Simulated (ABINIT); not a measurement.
# Vibrational spectrum of crystalline Na

Na, cubic, space group Im3̄m (No. 229); a = 4.204 Å. Frequencies computed with PBE in ABINIT from force constants that density-functional perturbation theory gave on 4 × 4 × 4 wavevectors (a plane-wave cutoff of 1034 eV and 12 × 12 × 12 k-points), at the computed lattice constants. The density of states is smoothed a little.

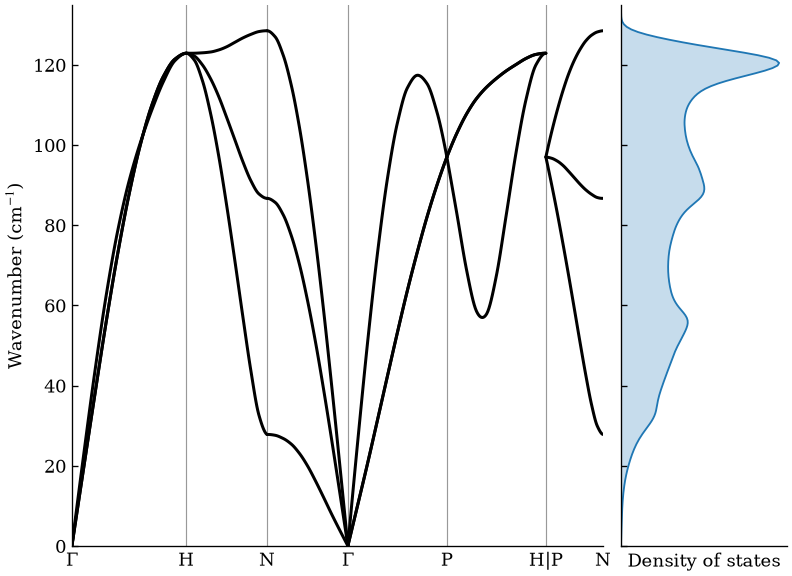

One atom in the primitive cell leaves just the three acoustic branches. The density of states peaks near 120 cm⁻¹; half of all modes lie below 89.0 cm⁻¹. Along Γ–P, for example, the two lowest branches coincide: they are the transverse acoustic pair, which reaches 97.0 cm⁻¹ at P. At 300 K the thermal energy kT corresponds to 209 cm⁻¹; the harmonic heat capacity then reaches 98 % of the classical 3R per mole of atoms.

Measured cost of this study's runs, whether or not they are used above (ABINIT, PBE, Na, 1 atom, k-mesh 12×12×12, cutoff 38 Ha), on shared hosts:

| run | q-mesh | hardware | wall time |
| --- | --- | --- | --- |
| single point | – | 4 MPI ranks of Arm Neoverse V1 | 16 s |
| phonons by linear response | 4×4×4 | 4 MPI ranks of Arm Neoverse V1 | 46 min |
| phonon dispersion | 4×4×4 | 1 thread of Arm Neoverse V1 | 0.54 s |

Each time is that of one step. Some steps read the files of earlier runs, which need not all be listed here.
